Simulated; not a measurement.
# MgAl₂Ge₂: single-point calculation

System: MgAl₂Ge₂ (slab, 10 atoms in the cell).
Method: DFT PBE, scalar-relativistic, plane waves, PAW, no spin polarisation.

The structure derives from a Materials Project entry. It belongs to a series of runs on one base structure; here: clean surface. Figures and captions count atoms from 1; the log counts them from 0 in places.

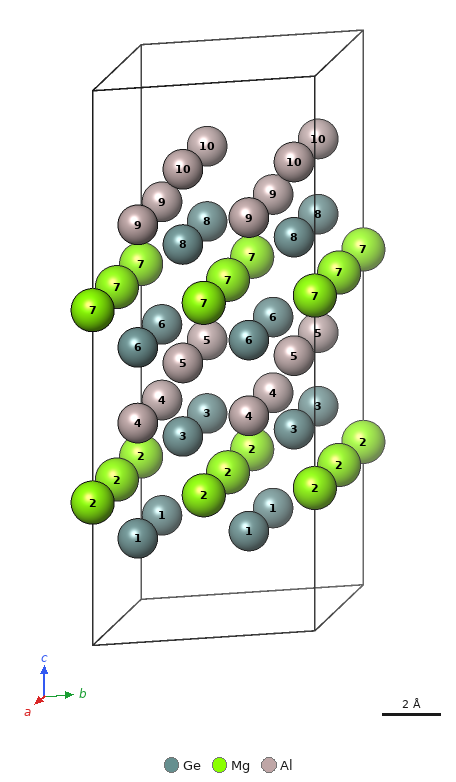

**Figure 1.** The structure (spheres-only view of the 2 × 2 repeat of the cell, with the vacuum cut short, seen slightly off an axis; atoms are numbered from 1 in the order of the input). An atom can appear more than once, as a periodic image.

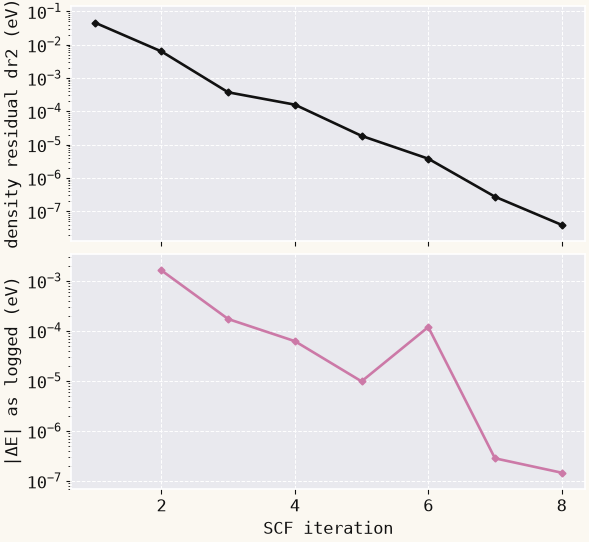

**Figure 2.** Convergence of the self-consistent field: density residual dr2 and size of the energy change against the SCF iteration. The residual falls at every step.

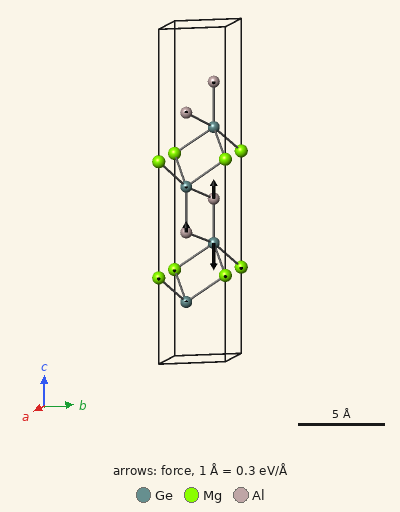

**Figure 3.** Forces on the atoms as black arrows (ball-and-stick view of the cell of the calculation, with the vacuum cut short, seen slightly off an axis); the smallest are left out. The largest act on Ge3 (0.48 eV/Å); Al5 (0.35 eV/Å); Al4 (0.20 eV/Å). Atoms are counted from 1 in the order of the input and aren't labelled in the picture. The geometry is not a stationary point of this energy.

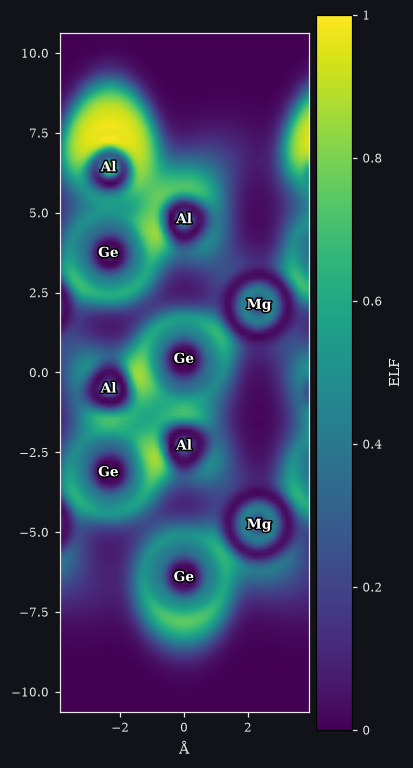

**Figure 4.** Electron localisation function on the (110) plane of the calculation cell, a cut from vacuum to vacuum. The section cuts through Ge, Mg and Al sites. Al–Ge (2.51 Å): the ELF peaks at about 0.85 between the atoms (localised, shared-pair bonding). Mg–Ge (2.88 Å): the ELF is about 0.65 at the midpoint. Al–Ge (2.59 Å): the ELF peaks at about 0.85 between the atoms (localised, shared-pair bonding). Al–Ge (2.69 Å): the ELF is about 0.55 at the midpoint (no shared electron pair). Mg–Ge (2.91 Å): the ELF is about 0.65 at the midpoint; no localised pair between them. The fields are those of the smooth PAW valence density.

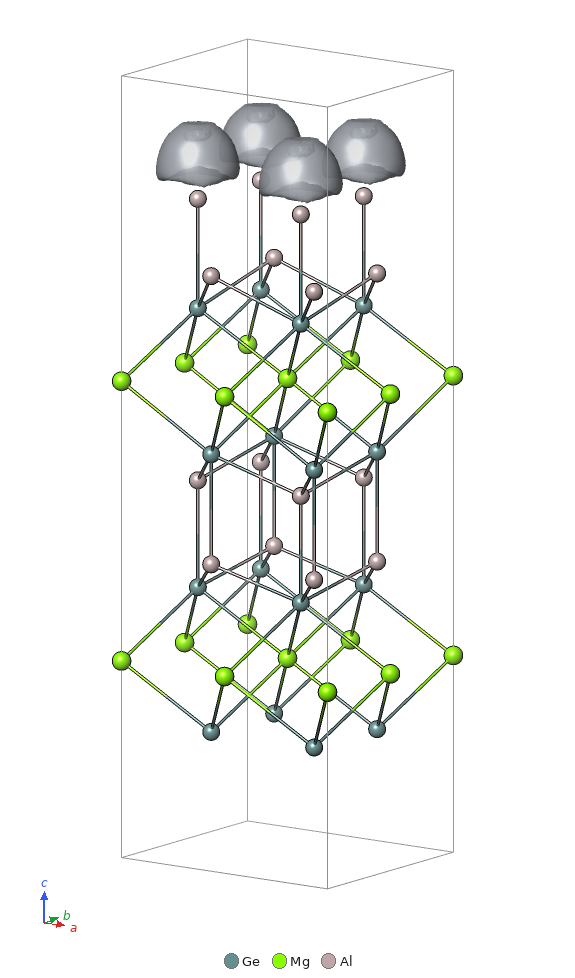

**Figure 5.** Isosurface of the ELF at 0.9 (grey), seen slightly off an axis. Core shells and regions of very low density are left out. Sticks mark near contacts. Values along the shortest contacts: Mg–Ge (2.87 Å): the ELF is about 0.65 at the midpoint; no localised pair between them.

The input that produced these results follows, with the program's output.

**Input**
```yaml
crystal:
  lattice:
    - [4.0935563, 0.0, 0.0]
    - [-2.04677815, 3.54512375, 0.0]
    - [0.0, 0.0, 30.6670890058]
  atoms:
    - { symbol: Ge, position: [0.6666666668, 0.3333333332, 0.2934742192] }
    - { symbol: Mg, position: [0.0, 0.0, 0.3470033694] }
    - { symbol: Ge, position: [0.3333333332, 0.6666666664, 0.4005325196] }
    - { symbol: Al, position: [0.6666666668, 0.3333333332, 0.4279608797] }
    - { symbol: Al, position: [0.3333333332, 0.6666666664, 0.4862858199] }
    - { symbol: Ge, position: [0.6666666668, 0.3333333332, 0.5162243788] }
    - { symbol: Mg, position: [0.0, 0.0, 0.5714826645] }
    - { symbol: Ge, position: [0.3333333332, 0.6666666664, 0.624459273] }
    - { symbol: Al, position: [0.6666666668, 0.3333333332, 0.6591886382] }
    - { symbol: Al, position: [0.3333333332, 0.6666666664, 0.712168501] }
basis:
  ecutwfc: 420.0
  fft_grid_basis: typed
kpoints:
  mp_grid: { grid: [15, 15, 1] }
hamiltonian:
  xc: pbe
  pseudopotentials: { kind: paw }
scf:
  occupations: { method: gaussian, width: 0.1 }
output:
  forces: true
  eigenvalues: true
  band_densities:
    - { e_range: [-2.0, -1.0] }
    - { e_range: [-1.0, -0.5] }
    - { e_range: [-0.5, -0.25] }
    - { e_range: [-0.25, 0.0] }
    - { e_range: [0.0, 0.25] }
    - { e_range: [0.25, 0.5] }
    - { e_range: [0.5, 1.0] }
    - { e_range: [1.0, 1.5] }
  band_residual_tolerance: 1.0e-05
  write_potential: true
  elf: true
  write_density: true
  volumetric_format: npy
efield:
  axis: 3
  dipole_correction: true
  ramp_width: 0.04
checkpoint:
  read: start.run
  write: ck
  compress: false
  write_wavefunctions: false
  write_every: 100000
```

Launch command:
```bash
dft run input.yaml --threads 1 --pin off --max-ram 2211MiB --backend cpu --events-out ev --progress --plain --runs-dir out
```

**Output**
```
Engine: dft, aarch64-unknown-linux-gnu
Pseudopotentials: kind: paw
Pseudopotential: Ge, paw, valence charge 14, recommended cutoff 420 eV (normal), Ge.paw
Pseudopotential: Mg, paw, valence charge 10, recommended cutoff 420 eV (normal), Mg.paw
Pseudopotential: Al, paw, valence charge 3, recommended cutoff 420 eV (normal), Al.paw
Functional definition: PBE
  parameter kappa = 0.804
  parameter beta = 0.06672455060314922
  exchange = pbe_x(kappa = kappa, mu = beta*pi^2/3)
  correlation = pbe_c(beta = beta)
Crystal: 10 atoms, lattice volume = 445.046 Å³
Basis set: ecut = 420 eV, 8647 PW (Γ), exchange–correlation on 60×60×432 points (8 copies of the dense FFT grid, shifted against one another)
Bands: 54, of which v1, the nominal top of the filled ones, is band 44 counted from 1 (43 counted from 0)
Symmetry: 6 space group operations
Space group: P3m1 (ITA 156), of the structure as read, at distance tolerance 7.6e-5 Å
k-points: 27 of 225 (time reversal used)
Non-local potential: Ge, projectors of the file, l = 0: 2, l = 1: 2, l = 2: 3, l = 3: 1
Non-local potential: Mg, projectors of the file, l = 0: 3, l = 1: 2, l = 2: 1
Non-local potential: Al, projectors of the file, l = 0: 2, l = 1: 2, l = 2: 1
PAW form: soft (Blöchl's): semilocal exchange-correlation on the pseudo side does not see the compensation charge
PAW one-centre angular grid: Ge, 590 points (default); XC on 64 Gauss nodes
PAW one-centre angular grid: Mg, 110 points (default); XC on 64 Gauss nodes
PAW one-centre angular grid: Al, 110 points (default); XC on 64 Gauss nodes
Initial density: read from a saved state, or passed on in memory by an earlier SCF of this step, an earlier step, the calling program or the single point that the run made first
Stability of the state it starts from, as read at its close in the unpolarized treatment: not read negative (Ritz values of 1 − χ₀K, real part plus size of imaginary part, from 1.1 to 2.6, by its mixing steps under the symmetry group of the SCF that read it)
Initial wavefunctions: pseudopotential atomic-orbital guess
Functional: x = pbe(κ = 0.804, μ = 0.2195149727645171), c = pbe(β = 0.06672455060314922)
iter 1 solved again at ethr=6.08e-5 eV; its pass at ethr=3.10e-3 eV (dr2=5.35e-2 eV) is discarded
SCF iter   1: F=—  HF=-23175.115141 eV  |F-HF|=—  |Δ(HF+E_count)|=         —  Δρ=8.18e-4  dr2=4.61e-2  ethr=6.08e-5  p=0.009 e·Å  D=3.84e-3 V/Å  ΔV_dip=-0.12 eV  dr2_dipole=3.08e-2  V_vac-E_F(+/−)=4.62/4.74 eV  ⟨swp⟩=2.0  Hψ=8263  notcnv=0
efield: sawtooth ramp at fractional position 0.9800 (handed on by an earlier solve), width 0.0400; the density the first Hamiltonian is built on has a dipole p = 0.009 e·Å; the dipole correction subtracts the counter field D = 3.84e-3 V/Å, which shifts the + side's vacuum level by -0.12 eV against the − side's; the planar-averaged density in the ramp window peaks in size at 2.1e-5 e/Å³
preconditioner: auto → LDOS  [metal: Δε(μ)=0.010 eV  Ē_g=6.485 eV  σ=0.100 eV  W_gap=0.06  n_scr=86 (ndim 8)  ℏωp=10.0 eV  f_vac=0.470  D(μ)=6.55/eV (n_scr^D=14)  β→1.0]
SCF iter   2: F=—  HF=-23175.113533 eV  |F-HF|=—  |Δ(HF+E_count)|=   1.61e-3  Δρ=3.40e-4  dr2=6.27e-3  ethr=5.24e-5  p=0.008 e·Å  D=3.10e-3 V/Å  ΔV_dip=-0.10 eV  dr2_dipole=3.00e-3  V_vac-E_F(+/−)=4.61/4.70 eV  ⟨swp⟩=1.0  Hψ=1458  notcnv=0
SCF iter   3: F=—  HF=-23175.113360 eV  |F-HF|=—  |Δ(HF+E_count)|=   1.72e-4  Δρ=1.93e-4  dr2=3.73e-4  ethr=7.13e-6  p=0.007 e·Å  D=2.74e-3 V/Å  ΔV_dip=-0.08 eV  dr2_dipole=2.46e-5  V_vac-E_F(+/−)=4.62/4.70 eV  ⟨swp⟩=2.0  Hψ=1835  notcnv=0
SCF iter   4: F=—  HF=-23175.113298 eV  |F-HF|=—  |Δ(HF+E_count)|=   6.21e-5  Δρ=6.26e-5  dr2=1.59e-4  ethr=4.23e-7  p=0.006 e·Å  D=2.61e-3 V/Å  ΔV_dip=-0.08 eV  dr2_dipole=4.33e-5  V_vac-E_F(+/−)=4.61/4.69 eV  ⟨swp⟩=2.0  Hψ=2443  notcnv=0
SCF iter   5: F=—  HF=-23175.113289 eV  |F-HF|=—  |Δ(HF+E_count)|=   9.76e-6  Δρ=2.89e-5  dr2=1.84e-5  ethr=1.81e-7  p=0.006 e·Å  D=2.53e-3 V/Å  ΔV_dip=-0.08 eV  dr2_dipole=1.41e-7  V_vac-E_F(+/−)=4.61/4.69 eV  ⟨swp⟩=2.0  Hψ=2287  notcnv=0
SCF iter   6: F=—  HF=-23175.113408 eV  |F-HF|=—  |Δ(HF+E_count)|=   1.19e-4  Δρ=1.31e-5  dr2=3.80e-6  ethr=2.09e-8  p=0.006 e·Å  D=2.49e-3 V/Å  ΔV_dip=-0.08 eV  dr2_dipole=6.76e-7  V_vac-E_F(+/−)=4.61/4.69 eV  ⟨swp⟩=2.0  Hψ=2372  notcnv=0
SCF iter   7: F=—  HF=-23175.113408 eV  |F-HF|=—  |Δ(HF+E_count)|=   2.83e-7  Δρ=4.62e-6  dr2=2.75e-7  ethr=4.31e-9  p=0.006 e·Å  D=2.46e-3 V/Å  ΔV_dip=-0.08 eV  dr2_dipole=1.63e-9  V_vac-E_F(+/−)=4.61/4.69 eV  ⟨swp⟩=2.0  Hψ=1797  notcnv=0
SCF iter   8: F=-23175.113409 eV  HF=-23175.113409 eV  |F-HF|=2.35e-8  |Δ(HF+E_count)|=   1.46e-7  Δρ=1.41e-6  dr2=3.93e-8  ethr=1.14e-10  p=0.006 e·Å  D=2.46e-3 V/Å  ΔV_dip=-0.08 eV  dr2_dipole=1.70e-8  V_vac-E_F(+/−)=4.61/4.69 eV  ⟨swp⟩=21.6  Hψ=12145  notcnv=0
SCF 1 converged in 8 iterations: F = -23175.113409 eV  dr2 = 3.93e-8
  greatest PAW one-centre occupation: 1.000 electrons in one spin orbital (limit 2), on the Mg atom at site 1 (counted from 0), in its partial waves of l = 0
NSCF: frozen V_eff on 1 k-points
efield: sawtooth ramp at fractional position 0.9800 (kept from the solve that this one continues, or follows in the run), width 0.0400; the density the first Hamiltonian is built on has a dipole p = 0.006 e·Å; the dipole correction subtracts the counter field D = 2.46e-3 V/Å, which shifts the + side's vacuum level by -0.08 eV against the − side's; the planar-averaged density in the ramp window peaks in size at 2.1e-5 e/Å³
WARN: The input density's exchange-correlation potential varies sharply where the density is thin. Do not read a vacuum level from v_tot or v_xc, or from such a field of the output density. On a cell that repeats whose density bears no net charge and no dipole along the vacuum's axis use v_es (v_loc + v_h of the components); under efield.dipole_correction with no amplitude use v_es + v_field, which holds any external_charges[].barrier, or the levels of the report's work_function block, which leave it out; under a non-zero efield.amplitude the vacuum is tilted and has no level; on a cell that repeats and bears such a dipole with no correction it is tilted too, and efield.dipole_correction with no amplitude gives each side of its ramp a level where efield: is served; in a cell that repeats whose density bears a net charge (total_charge, or a fill off its count) it is curved and has none; of a slab under crystal.periodic whose density bears no net charge use v_es, which has a level on each side, short of where the two are joined; of another it falls or rises all the way out and has none; of a slab beside external_charges read slab_vacuum_level instead, which it has where they leave it neutral. The grid or the basis barely resolves most such structure, and the values can differ between equally converged runs; as a rule a tighter scf.convergence.dr2_threshold does not remove it. Where the density itself ripples (under the LDA too) a higher basis.ecutwfc lessens it. The files hold the spikes' plane waves up to the density's cutoff. Files: v_tot and the like, and their columns of v_z.tsv (output.write_potential); v_xc and the like, and their columns of v_comp_z.tsv (output.write_potential_components); where files of the output density stand in their place, no point of their own thin density is over the threshold below, and this is of outcome.potential() and, of a run that writes arrays (npy), the arrays of these names. Measured: with its Gaussian average of σ = 0.25 Å subtracted twice, the exchange-correlation potential is over 0.1 eV at 3 of the grid points where the equally averaged density (valence and model cores) is under 1e-3 e/Å³, and 0.110 eV at the most among them, at an averaged density of 6.6e-8 e/Å³. See output.write_potential in the manual, Limitations
SCF converged after 8 iterations
Free energy (F): -23175.113409 eV
Harris-Foulkes:  -23175.113409 eV  (|F-HF|=2.35e-8)
Internal energy: -23175.079882 eV  (E = F + TS)
E sigma→0 (E₀):  -23175.096645 eV
Entropy (-TS):   -0.033526 eV (-3.353 meV/atom)
Fermi energy:    0.900720 eV
Dipole field:    D = 0.002341 V/Å  (p = 0.005759 e·Å, saw-weighted, corrected)
Work function:   Φ+ = 4.6156 eV   Φ− = 4.6874 eV
Levels:          The Fermi level and band energies are counted from a zero that moves with the ramp; work functions are not
--- Per-component energies (eV) ---
  E_band       = -1842.509448
  E_kinetic    = 677.430343
  E_local      = -91140.279531  (includes V_loc(G=0)·N_el)
  E_nonlocal   = 1901.258659
  E_hartree    = 44236.332136
  E_xc         = -513.004052
  E_vxc        = -440.537196  (∫ρ·V_xc dr)
  E_paw        = -10528.009257  (= ΣΔE_a)
  E_vpaw       = -1313.230407  (= ΣTr[D̂ρ^β])
  E_aug_tail   = 0.001116  (compensation charges beyond the density's cutoff)
  E_efield     = 0.000007  (sawtooth field / dipole correction)
  E_vefield    = 0.163207  (∫n·V_field dr)
  E_ewald      = 32191.190696
  E_smearing   = -0.033526  (= −TS)
  E_closure    = -0.000000  (closes the sum)
  Σ components = -23175.113409   (vs F -23175.113409, Δ=0.00e0)
--- Forces (eV/Å), atoms counted from 1 ---
  atom   1  Ge    -0.00000000    -0.00000000     0.03423980
  atom   2  Mg     0.00000000     0.00000000    -0.05502445
  atom   3  Ge    -0.00000000    -0.00000000    -0.48454002
  atom   4  Al     0.00000000     0.00000000     0.20404361
  atom   5  Al    -0.00000000    -0.00000000     0.34650317
  atom   6  Ge     0.00000000     0.00000000    -0.03595789
  atom   7  Mg    -0.00000000    -0.00000000     0.01156980
  atom   8  Ge    -0.00000000    -0.00000000    -0.00832202
  atom   9  Al     0.00000000     0.00000000     0.04017684
  atom  10  Al    -0.00000000    -0.00000000    -0.05268796
  max |Σ_I F_I| component: 8.90e-7 eV/Å
--- Band table (eV; the first three rows and the last of 27) ---
  k-point 0: bands = ["-75.4785", "-75.1678", "-42.2393", "-42.2289", "-42.2289", "-41.9246", "-41.9211", "-41.9211", "-23.6847", "-23.6847", "-23.6781", "-23.6781", "-23.6778", "-23.2470", "-23.2351", "-23.2351", "-23.2018", "-23.2018", "-23.1111", "-23.1023", "-23.1023", "-23.0687", "-23.0687", "-22.9416", "-22.9416", "-22.9328", "-22.9197", "-22.9197", "-10.2853", "-9.3726", "-8.8406", "-7.4811", "-5.1610", "-4.0682", "-1.8118", "-0.4666", "-0.0088", "-0.0088", "0.9127", "0.9127", "0.9917", "1.2053", "1.2053", "1.7815", "2.6331", "2.8130", "2.8130", "3.0121", "3.5146", "3.8288", "3.8288", "4.1372", "4.1372", "4.5947"]
  k-point 1: bands = ["-75.4785", "-75.1678", "-42.2393", "-42.2290", "-42.2289", "-41.9245", "-41.9212", "-41.9211", "-23.6847", "-23.6846", "-23.6781", "-23.6780", "-23.6777", "-23.2469", "-23.2352", "-23.2351", "-23.2018", "-23.2016", "-23.1109", "-23.1024", "-23.1023", "-23.0688", "-23.0685", "-22.9417", "-22.9415", "-22.9326", "-22.9197", "-22.9196", "-10.2401", "-9.3287", "-8.7994", "-7.4472", "-5.1147", "-4.0298", "-1.7932", "-0.5909", "-0.4058", "-0.1259", "0.3676", "0.6683", "0.7970", "1.1163", "1.1300", "2.2071", "2.4579", "2.7669", "2.8953", "3.2499", "3.6580", "3.8044", "3.9587", "3.9793", "4.2794", "4.3547"]
  k-point 2: bands = ["-75.4785", "-75.1678", "-42.2393", "-42.2291", "-42.2290", "-41.9245", "-41.9213", "-41.9212", "-23.6848", "-23.6844", "-23.6782", "-23.6778", "-23.6774", "-23.2465", "-23.2355", "-23.2350", "-23.2019", "-23.2010", "-23.1106", "-23.1027", "-23.1023", "-23.0688", "-23.0679", "-22.9419", "-22.9412", "-22.9323", "-22.9198", "-22.9193", "-10.1053", "-9.1985", "-8.6781", "-7.3483", "-4.9772", "-3.9190", "-1.8905", "-1.3263", "-0.7144", "-0.4037", "-0.4024", "-0.0276", "0.5223", "0.9170", "1.1241", "1.7157", "2.4731", "2.6220", "2.8123", "3.0960", "3.6521", "3.8339", "4.0144", "4.2039", "4.5372", "4.6303"]
  k-point 26: bands = ["-75.4785", "-75.1678", "-42.2392", "-42.2297", "-42.2297", "-41.9244", "-41.9219", "-41.9219", "-23.6848", "-23.6843", "-23.6773", "-23.6772", "-23.6757", "-23.2434", "-23.2366", "-23.2357", "-23.1997", "-23.1991", "-23.1076", "-23.1039", "-23.1031", "-23.0666", "-23.0660", "-22.9416", "-22.9406", "-22.9295", "-22.9190", "-22.9189", "-7.9914", "-7.7481", "-7.4308", "-6.3890", "-4.6392", "-4.4601", "-4.2703", "-3.8312", "-3.0793", "-2.6935", "-2.4306", "-1.5799", "-1.5011", "-0.8914", "-0.2233", "0.1141", "0.5981", "0.8402", "1.1080", "2.0594", "3.5166", "3.5760", "4.1221", "5.1341", "5.3998", "5.6048"]
--- Band densities, each state counted as filled ---
  window                                       electrons  max residual (eV)  cut levels
  e_range: [-2, -1]                             4.844444             3.3e-9           0
  e_range: [-1, -0.5]                           2.702222             3.6e-9           0
  e_range: [-0.5, -0.25]                        0.871111             3.5e-9           0
  e_range: [-0.25, 0]                           1.457778             4.2e-9           0
  e_range: [0, 0.25]                            1.804444             4.7e-6           0
  e_range: [0.25, 0.5]                          0.871111             3.4e-6           0
  e_range: [0.5, 1]                             1.288889             3.1e-6           0
  e_range: [1, 1.5]                             1.831111             3.0e-6           0
```

**File band_densities.tsv**
```
# window	n_electrons	max_residual_ev	n_cut_levels
# fermi_ev = 0.900720
# range_zeros_ev = 0.900720
# range_zeros_ev: from where a range's energies are measured, in spin up and in spin down where the run solves two channels
e_range_-2_-1	4.844444	3.342e-9	0
e_range_-1_-0.5	2.702222	3.551e-9	0
e_range_-0.5_-0.25	0.871111	3.544e-9	0
e_range_-0.25_0	1.457778	4.229e-9	0
e_range_0_0.25	1.804444	4.690e-6	0
e_range_0.25_0.5	0.871111	3.355e-6	0
e_range_0.5_1	1.288889	3.129e-6	0
e_range_1_1.5	1.831111	2.982e-6	0
```

**Results in brief**

- outcome: converged
- electrons treated: 88
- free energy: −23175.1134 eV
- work function, top face: 4.62 eV
- work function, bottom face: 4.69 eV
- Fermi energy: 0.901 eV
- gap on the k-point mesh: none (metallic)
- work function (upper face): 4.62 eV
- largest force (length of the vector): 0.485 eV/Å
- hardware: 1 thread of Arm Neoverse N1, 98 GiB of memory available, shared host
- wall time: 2.8 min
- peak memory: 0.82 GiB

**Remarks**

Notes on the run: the exchange-correlation potential is rough where the density is thin.
